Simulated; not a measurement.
## C2H6F2: single-point calculation

The run: single-point calculation of C2H6F2, SMILES C.FCF. Method and program: RKS PBE0-D4/def2-TZVPPD.

The geometry is a complex of two molecules. The geometry comes from this level: PBE0-D4/def2-TZVP.

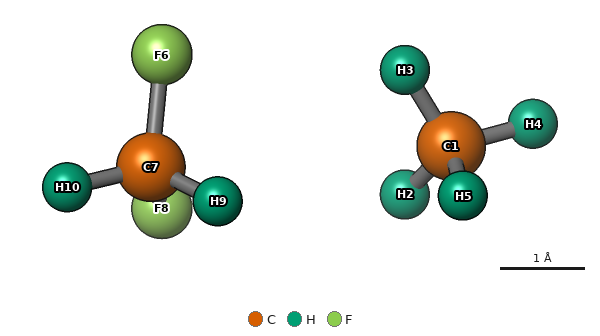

Figure 1. The structure (ball-and-stick view, seen at a tilt; atoms are numbered from 1 in the order of the input).

## Input file
```yaml
crystal:
  periodic: [false, false, false]
  atoms:
    - {symbol: C, position_ang: [0.122525, 0.052545, -1.793134]}
    - {symbol: H, position_ang: [-0.302801, 0.913168, -1.277404]}
    - {symbol: H, position_ang: [0.974038, -0.323619, -1.226584]}
    - {symbol: H, position_ang: [0.453280, 0.353171, -2.786871]}
    - {symbol: H, position_ang: [-0.631296, -0.729589, -1.888381]}
    - {symbol: F, position_ang: [1.154574, -0.316242, 1.678764]}
    - {symbol: C, position_ang: [-0.174371, -0.105547, 1.809600]}
    - {symbol: F, position_ang: [-0.423032, 1.209108, 1.616106]}
    - {symbol: H, position_ang: [-0.698854, -0.679552, 1.041446]}
    - {symbol: H, position_ang: [-0.474065, -0.373744, 2.826457]}
basis:
  gaussian: {orbitals: "def2-TZVPPD.json"}
hamiltonian: {xc: pbe0, dispersion: d4}
output: {orbitals: {seedname: orbitals}}
```

Hardware: 4 threads of Arm Neoverse V1, 23 GiB of memory available, shared host.

Command:
```bash
dft run in.yaml --threads 4 --pin off --events-out ev --progress --plain --max-ram 9574MiB
```

## Log
```
Functional definition: PBE0
  name "PBE0"
  cite "Adamo & Barone, J. Chem. Phys. 110, 6158 (1999) doi:10.1063/1.478522"
  cite "Perdew, Burke & Ernzerhof, Phys. Rev. Lett. 77, 3865 (1996) doi:10.1103/PhysRevLett.77.3865"
  parent pbe
  parameter a = 0.25
  parameter kappa = 0.804
  parameter beta = 0.06672455060314922
  exchange = (1 - a)*pbe_x(kappa = kappa, mu = beta*pi^2/3) + a*exact_x
  correlation = pbe_c(beta = beta)
1096 factors; their error is unknown
mean field evaluation 1: about -7595.4309 eV, gradient 5.3e1 eV
mean field evaluation 2: about -7594.5662 eV, gradient 5.5e1 eV
mean field evaluation 4: about -7601.0296 eV, gradient 2.8e0 eV
mean field evaluation 8: about -7601.0397 eV, gradient 7.0e-2 eV
mean field evaluation 16: about -7601.0373 eV, gradient 5.8e-5 eV
mean field -7601.03728655 eV, -279.3329681126 hartree, gradient 5.8e-5 eV, S^2 0.000000; 0 other end points of the search recorded, 0 dependent functions left out
reference -7601.03732667 eV, -279.3329695868 hartree; 18, 18 occupied and 238, 238 virtual orbitals, 1096 factors
Total energy: -7601.11446681 eV, -279.3358044348 hartree
```

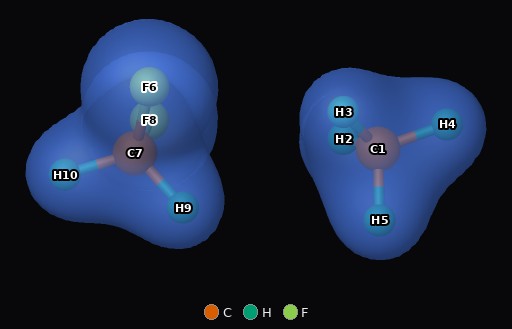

Figure 2. Isosurface of the electron density at 0.2 e/Å³ (blue), seen from the side. At this value the surface falls into two separate pieces. It is pinched off along the C···H (3.04 Å) contacts. On the grid the lowest density along these lines, outside the cores, is 0.02 e/Å³ (C···H, 3.04 Å), 1.8 e/Å³ (C–F, 1.35 Å) and 1.9 e/Å³ (C–H, 1.09 Å).

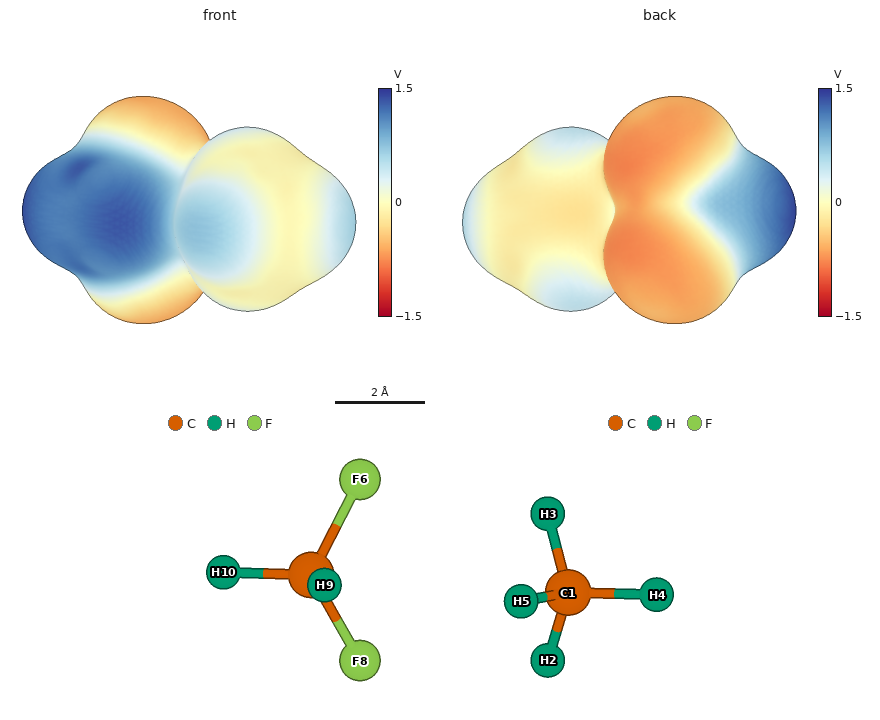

Figure 3. The molecular electrostatic potential painted on the density surface at 0.002 e/bohr³, seen at a tilt and from behind; red is negative and blue positive. The bare structure is drawn below in the same view.

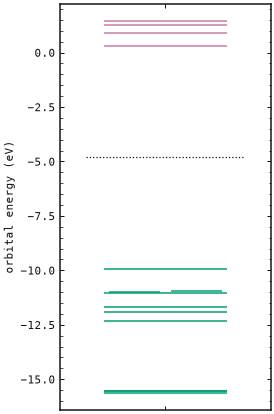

Figure 4. Orbital energies near the frontier; the dotted line parts filled from empty levels, and levels within 0.02 eV of each other stand side by side. Highest filled −9.93 eV, lowest empty 0.31 eV, 10.24 eV apart.

## Summary

| quantity | value |
| --- | --- |
| outcome | converged |
| total energy | −7601.1145 eV |
| mean-field energy | −7601.0373 eV |
| dispersion energy | −0.0771 eV |
| SCF solution under orbital rotations | stable |
| HOMO | −9.93 eV |
| LUMO | 0.31 eV |
| wall time | 2 s (CPU time 7.6 s) |
| peak memory | 0.47 GiB |
